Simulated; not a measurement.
**BeBH (triplet): correlated methods under varied settings at a displaced geometry (v2)**

Aim: run BeBH (triplet) at one geometry under a spread of methods and options, and see what each costs and gives.

Method: the settings change from run to run; program: unnamed code, Gaussian basis.

37 further runs of the same task are left out: 14 for a known fault of the program, 1 for a mislabelled method, 9 that didn't finish, 13 set aside as unsound or not needed.

### Step 1. The geometry

The geometry is a PBE0/def2-TZVP stationary point (not a proven minimum) with its atoms shifted at random (size 0.100 Å).

3 atoms, charge 0, spin multiplicity 3.

Atoms are counted from 1 here; the program's logs count them from 0.

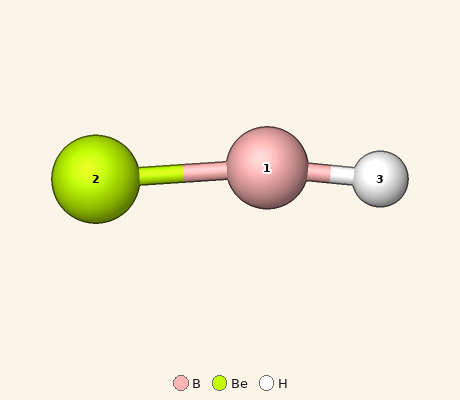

The geometry (boron pink, beryllium green, hydrogen white); atoms are numbered from 1 in the order of the file.

### Step 2. CCSD(T) on ROHF/def2-TZVP

in.yaml

```yaml
crystal:
  periodic: [false, false, false]
  atoms:
    - {symbol: B, position_ang: [0.084376, 0.005225, 0.202804]}
    - {symbol: Be, position_ang: [-0.080498, 0.013599, -1.598416]}
    - {symbol: H, position_ang: [-0.003878, -0.018825, 1.395612]}
basis:
  gaussian: {orbitals: def2-TZVP}
magnetization: {spin_polarized: false, initial_magnetization: 2}
correlation: {method: ccsd_t, electrons: outside_noble_gas}
```

The run is started by

```bash
$ dft run in.yaml --threads 1 --pin off --events-out ev --progress --plain --max-ram 2393MiB
```

Output, cut to the lines that bear on the results:

```text
Functional definition: HF
  name "HF"
  cite "Fock, Z. Phys. 61, 126 (1930) doi:10.1007/BF01340294"
  parent pbe
[...]
401 factors; integrals over basis functions are off by at most 1.0e-3 eV
[...]
mean field -1082.16584702 eV, -39.7688613597 hartree, gradient 5.6e-10 eV, S^2 2.000000; 12 other end points of the search recorded, 0 dependent functions left out
[...]
determinant -1082.16584702 eV, -39.7688613597 hartree, with singles and doubles -1085.30735938 eV, -39.8843098095 hartree
determinant -1082.15261664 eV, -39.7683751520 hartree, with singles and doubles -1085.30009166 eV, -39.8840427256 hartree
determinant -1080.81200330 eV, -39.7191085205 hartree, with singles and doubles -1084.46137263 eV, -39.8532203698 hartree
determinant -1082.16584702 eV, -39.7688613597 hartree, with singles and doubles -1085.26050420 eV, -39.8825879134 hartree
determinant -1082.15261664 eV, -39.7683751520 hartree, with singles and doubles -1085.25500712 eV, -39.8823858993 hartree
2 core orbitals not correlated: weight in the atoms' cores, before any rotation towards them, 1.000 or more for the frozen orbitals, at most 0.000 for the correlated occupied ones
reference -1082.16584702 eV, -39.7688613597 hartree; 4, 2 occupied and 50, 52 virtual orbitals, 401 factors
second order -2.41474800 eV of doubles, -0.04953044 eV of singles
cycle   1  -3.09465764 eV  change   -4.6e-7 eV  update   3.5e-6
perturbative correction -0.09327030 eV, -0.0034276203 hartree
Total energy: -1085.35377496 eV, -39.8860155506 hartree
```

Run time: 7 s. Hardware: 1 thread of Intel Xeon at 2.70GHz, shared host.

From the report: correlation -3.1879 eV; T1 0.020; largest double amplitude 0.05.

### Step 3. NEVPT4(SD)(4,3)/STO-3G

in.yaml, as its differences from that of step 2:

```diff
@@ -7,4 +7,4 @@
 basis:
-  gaussian: {orbitals: def2-TZVP}
+  gaussian: {orbitals: STO-3G}
 magnetization: {spin_polarized: false, initial_magnetization: 2}
-correlation: {method: ccsd_t, electrons: outside_noble_gas}
+correlation: {method: fic_nevpt4_sd, electrons: all, active_space: {window: {electrons: 4, orbitals: 3}}}
```

Launched as before.

Output, cut to the lines that bear on the results:

```text
Functional definition: HF
  name "HF"
  cite "Fock, Z. Phys. 61, 126 (1930) doi:10.1007/BF01340294"
  parent pbe
[...]
133 factors; integrals over basis functions are off by at most 1.0e-3 eV
[...]
mean field -1067.00444774 eV, -39.2116902127 hartree, gradient 2.2e-6 eV, S^2 2.000000; 8 other end points of the search recorded, 0 dependent functions left out
reference -1067.00444774 eV, -39.2116902127 hartree; 6, 4 occupied and 5, 7 virtual orbitals, 133 factors
state -1067.00444774 eV, -39.2116902127 hartree
state -1067.00444774 eV, -39.2116902127 hartree; corrected -1068.43544183 eV, -39.2642782757 hartree
WARN: 1 active orbitals are nearly empty or full. The corrections depend on them more than the energy does, and are more stable in an active space without them
Total energy: -1068.43544183 eV, -39.2642782757 hartree
```

Run time: 0.52 s. Hardware: 1 thread of Intel Xeon at 2.70GHz, shared host.

From the report: 9 determinants; active occupations 2.00, 1.00, 1.00. The report marks this result as in doubt.

### Step 4. CASCI(6,4)/6-31G

in.yaml

```yaml
crystal:
  periodic: [false, false, false]
  atoms:
    - {symbol: B, position_ang: [0.084376, 0.005225, 0.202804]}
    - {symbol: Be, position_ang: [-0.080498, 0.013599, -1.598416]}
    - {symbol: H, position_ang: [-0.003878, -0.018825, 1.395612]}
basis:
  gaussian: {orbitals: 6-31G, fitting: {mean_field: def2-universal-jkfit}}
magnetization: {spin_polarized: false, initial_magnetization: 2}
correlation: {active_space: {window: {electrons: 6, orbitals: 4}, fixed_orbitals: true}}
```

Launched as before.

Output:

```text
Functional definition: HF
  name "HF"
  cite "Fock, Z. Phys. 61, 126 (1930) doi:10.1007/BF01340294"
  parent pbe
  exchange = exact_x
  correlation = 0
144 factors; integrals over basis functions are off by at most 4.5e-2 eV
mean field evaluation 1: about -1080.2015 eV, gradient 8.5e0 eV
mean field evaluation 2: about -1081.2550 eV, gradient 3.6e0 eV
mean field evaluation 4: about -1081.5787 eV, gradient 5.3e-1 eV
mean field evaluation 8: about -1081.5914 eV, gradient 5.0e-2 eV
mean field evaluation 16: about -1081.6046 eV, gradient 1.1e-6 eV
mean field evaluation 32: about -1081.6042 eV, gradient 8.4e-2 eV
mean field -1081.60457682 eV, -39.7482350603 hartree, gradient 1.0e-6 eV, S^2 2.000000; 8 other end points of the search recorded, 0 dependent functions left out
reference -1081.60457682 eV, -39.7482350603 hartree; 6, 4 occupied and 14, 16 virtual orbitals, 144 factors
state -1081.60457940 eV, -39.7482351552 hartree
Total energy: -1081.60457940 eV, -39.7482351552 hartree
```

It took 0.37 s on 1 thread of Intel Xeon at 2.70GHz, shared host.

From the report: 16 determinants; active occupations 2.00, 2.00, 1.00, 1.00. With so small a space the active step adds no correlation: the energy is the mean field's.

### Step 5. CISD/pcseg-2

in.yaml

```yaml
crystal:
  periodic: [false, false, false]
  atoms:
    - {symbol: B, position_ang: [0.084376, 0.005225, 0.202804]}
    - {symbol: Be, position_ang: [-0.080498, 0.013599, -1.598416]}
    - {symbol: H, position_ang: [-0.003878, -0.018825, 1.395612]}
basis:
  gaussian: {orbitals: pcseg-2}
magnetization: {spin_polarized: false, initial_magnetization: 2}
correlation: {active_space: {ras: {orbitals: [2, 2, 53], electrons: 6, max_holes: 2, max_particles: 2}, fixed_orbitals: true}}
```

The command is unchanged.

Output:

```text
Functional definition: HF
  name "HF"
  cite "Fock, Z. Phys. 61, 126 (1930) doi:10.1007/BF01340294"
  parent pbe
  exchange = exact_x
  correlation = 0
410 factors; integrals over basis functions are off by at most 1.3e-3 eV
mean field evaluation 1: about -1080.2749 eV, gradient 9.3e0 eV
mean field evaluation 2: about -1080.2985 eV, gradient 9.3e0 eV
mean field evaluation 4: about -1081.7771 eV, gradient 2.1e0 eV
mean field evaluation 8: about -1082.0180 eV, gradient 3.6e-1 eV
mean field evaluation 16: about -1082.0256 eV, gradient 1.6e-1 eV
mean field evaluation 32: about -1082.0377 eV, gradient 8.8e-4 eV
mean field evaluation 64: about -1082.0307 eV, gradient 9.8e-1 eV
mean field evaluation 96: about -1082.0239 eV, gradient 3.6e-6 eV
mean field -1082.03765102 eV, -39.7641502435 hartree, gradient 5.8e-10 eV, S^2 2.000000; 8 other end points of the search recorded, 0 dependent functions left out
reference -1082.03765102 eV, -39.7641502435 hartree; 6, 4 occupied and 53, 55 virtual orbitals, 410 factors
state -1085.01697420 eV, -39.8736383511 hartree
Total energy: -1085.01697420 eV, -39.8736383511 hartree
```

Wall time 4.3 s (1 thread of Intel Xeon at 2.70GHz, shared host).

From the report: 61,331 determinants.

### Step 6. CISD/6-31++G**

in.yaml

```yaml
crystal:
  periodic: [false, false, false]
  atoms:
    - {symbol: B, position_ang: [0.084376, 0.005225, 0.202804]}
    - {symbol: Be, position_ang: [-0.080498, 0.013599, -1.598416]}
    - {symbol: H, position_ang: [-0.003878, -0.018825, 1.395612]}
basis:
  gaussian: {orbitals: "6-31++G**"}
magnetization: {spin_polarized: false, initial_magnetization: 2}
correlation: {active_space: {ras: {orbitals: [2, 2, 38], electrons: 6, max_holes: 2, max_particles: 2}, fixed_orbitals: true}}
output: {forces: true}
```

Launched as before.

Output, cut to the lines that bear on the results:

```text
Functional definition: HF
  name "HF"
  cite "Fock, Z. Phys. 61, 126 (1930) doi:10.1007/BF01340294"
  parent pbe
[...]
382 factors; integrals over basis functions are off by at most 1.1e-3 eV
[...]
mean field -1081.95896253 eV, -39.7612584950 hartree, gradient 1.1e-6 eV, S^2 2.000000; 7 other end points of the search recorded, 0 dependent functions left out
reference -1081.95896253 eV, -39.7612584950 hartree; 6, 4 occupied and 38, 40 virtual orbitals, 382 factors
state -1084.61965903 eV, -39.8590372879 hartree
[...]
Total energy: -1084.61965903 eV, -39.8590372879 hartree
Atom 0 at     0.084376     0.005225     0.202804 Å, force    -0.150408    -0.019133     0.380712 eV/Å
Atom 1 at    -0.080498     0.013599    -1.598416 Å, force     0.048111     0.004813    -0.022988 eV/Å
Atom 2 at    -0.003878    -0.018825     1.395612 Å, force     0.102296     0.014320    -0.357724 eV/Å
Dipole moment:    -0.013577    -0.003765     0.188445 e Å
```

Wall time 3.5 s (1 thread of Intel Xeon at 2.70GHz, shared host).

From the report: 33,898 determinants.

### Step 7. CCSDT on ROHF/6-31G

in.yaml

```yaml
crystal:
  periodic: [false, false, false]
  atoms:
    - {symbol: B, position_ang: [0.084376, 0.005225, 0.202804]}
    - {symbol: Be, position_ang: [-0.080498, 0.013599, -1.598416]}
    - {symbol: H, position_ang: [-0.003878, -0.018825, 1.395612]}
basis:
  gaussian: {orbitals: 6-31G}
magnetization: {spin_polarized: false, initial_magnetization: 2}
correlation: {method: ccsdt, electrons: outside_noble_gas}
```

Launched as before.

Output, cut to the lines that bear on the results:

```text
Functional definition: HF
  name "HF"
  cite "Fock, Z. Phys. 61, 126 (1930) doi:10.1007/BF01340294"
  parent pbe
[...]
438 factors; integrals over basis functions are off by at most 2.5e-7 eV
[...]
mean field -1081.60456317 eV, -39.7482345587 hartree, gradient 1.1e-8 eV, S^2 2.000000; 10 other end points of the search recorded, 0 dependent functions left out
[...]
determinant -1081.60456317 eV, -39.7482345587 hartree, with singles and doubles -1083.37238901 eV, -39.8132009600 hartree
determinant -1081.59015081 eV, -39.7477049141 hartree, with singles and doubles -1083.36693500 eV, -39.8130005286 hartree
determinant -1080.20375867 eV, -39.6967559428 hartree, with singles and doubles -1082.50120188 eV, -39.7811854234 hartree
determinant -1081.60456317 eV, -39.7482345587 hartree, with singles and doubles -1083.37252153 eV, -39.8132058300 hartree
determinant -1081.59015081 eV, -39.7477049141 hartree, with singles and doubles -1083.36902689 eV, -39.8130774041 hartree
2 core orbitals not correlated: weight in the atoms' cores, before any rotation towards them, 1.000 or more for the frozen orbitals, at most 0.000 for the correlated occupied ones
reference -1081.60456317 eV, -39.7482345587 hartree; 4, 2 occupied and 14, 16 virtual orbitals, 438 factors
second order -1.22407445 eV of doubles, -0.01977898 eV of singles
cycle   1  -1.56979419 eV  change   -3.3e-1 eV  update   5.7e-2
[...]
cycle  17  -1.82335360 eV  change   -4.2e-7 eV  update   6.4e-7
Total energy: -1083.42791678 eV, -39.8152415677 hartree
```

It took 2.7 s on 1 thread of Intel Xeon at 2.70GHz, shared host.

From the report: correlation -1.8234 eV; T1 0.023; largest double amplitude 0.06.

### Step 8. All runs side by side

 † marks a result that the program doubts.

```csv
level,correlated,functions,energy (eV),time
CCSD(T) on ROHF/def2-TZVP,outside noble gas,56,-1085.3538,7 s
"NEVPT4(SD)(4,3)/STO-3G †",all,11,-1068.4354,0.52 s
"CASCI(6,4)/6-31G",,20,-1081.6046,0.37 s
CISD/pcseg-2,valence,59,-1085.0170,4.3 s
CISD/6-31++G**,outside noble gas,44,-1084.6197,3.5 s
CCSDT on ROHF/6-31G,outside noble gas,20,-1083.4279,2.7 s
```

### Step 9. Results

```
quantity                           value
    runs                               6
quickest        CASCI(6,4)/6-31G, 0.37 s
 slowest  CCSD(T) on ROHF/def2-TZVP, 7 s
```

**Reading.** Total energies in different bases, with other cores or another treatment of relativity can't be set against each other. CCSD(T) on ROHF/def2-TZVP took 19 times as long as CASCI(6,4)/6-31G; the jobs differ in more than the method.
